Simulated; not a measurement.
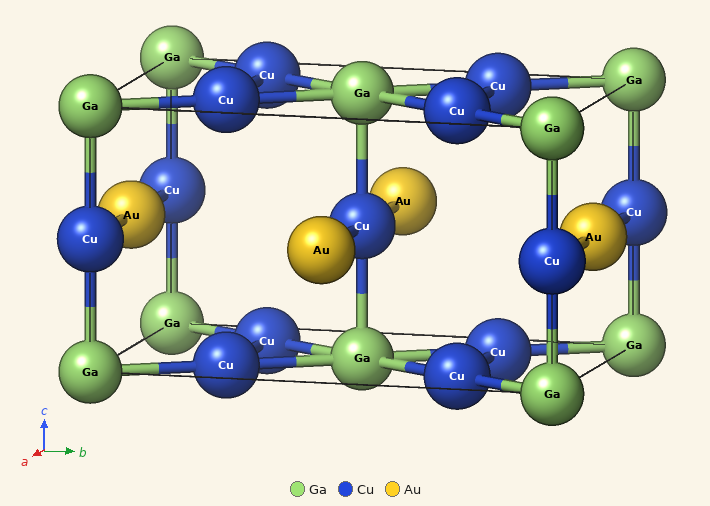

Shown here is a ball-and-stick view of the crystal, taken slightly off an axis. The wireframe shows the conventional unit cell. Cell: a = 5.00 Å, b = 8.04 Å, c = 4.51 Å, α = 90.00°, β = 90.00°, γ = 90.00°.

The initial geometry was a structure type filled with these elements by a generator (whether the compound takes this form wasn't checked). Earlier steps of the study may have refined or changed the cell and positions. A calculation with the program used it as input.

> Caption:

It has the composition GaCu3Au. Its lattice is base-centred orthorhombic, its space group Cmmm (No. 65). Cell content 2 Ga, 6 Cu, 2 Au; Z = 2. The Ga atoms are each bonded to six Cu at about 2.3 to 2.4 Å. Au sits among two Cu in a linear arrangement at about 2.5 Å. Cu takes two kinds of site: 2d with two Ga and two Au in a distorted square planar arrangement (about 2.3 Å to Ga, 2.5 Å to Au); 4e with two Ga and two Cu (about 2.4 Å to Ga, 2.5 Å to Cu). The bonds build a three-dimensional framework.

Run with an electronic-structure code, DFT PBE, scalar-relativistic, plane waves, PAW and these settings: plane waves up to 420 eV, k-points about 0.17 Å⁻¹ apart, Gaussian smearing of 0.1 eV, no spin polarisation.

> How large a gap does the method give, if there is one?

A metal: bands cross the Fermi level.

> Predict the Bader charges.

Ga +0.17 e; Cu +0.06 e; Au -0.36 e.

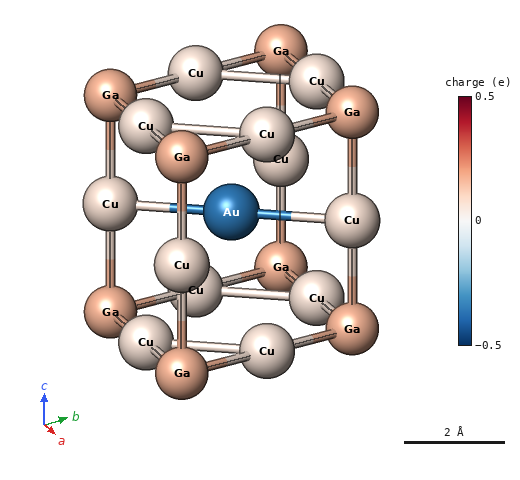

The atoms coloured by those charges. The run's cell of 5 atoms is drawn, so axes and origin can differ from the first picture.

> Has the structure come to rest?

Yes. All forces vanish to within 0.01 eV/Å. The pressure is 0.0 GPa, close to zero.

Timing: the PBE single point behind this (5 atoms in its input) needed 3 min on one thread of Arm Neoverse V1, with a peak memory of 1 GiB. Launch command: `dft run input.yaml --threads 1 --pin off --max-ram 2560MiB --backend cpu --events-out ev --progress --plain --runs-dir out`. The host was shared, so the time is rough. The program was a development build.
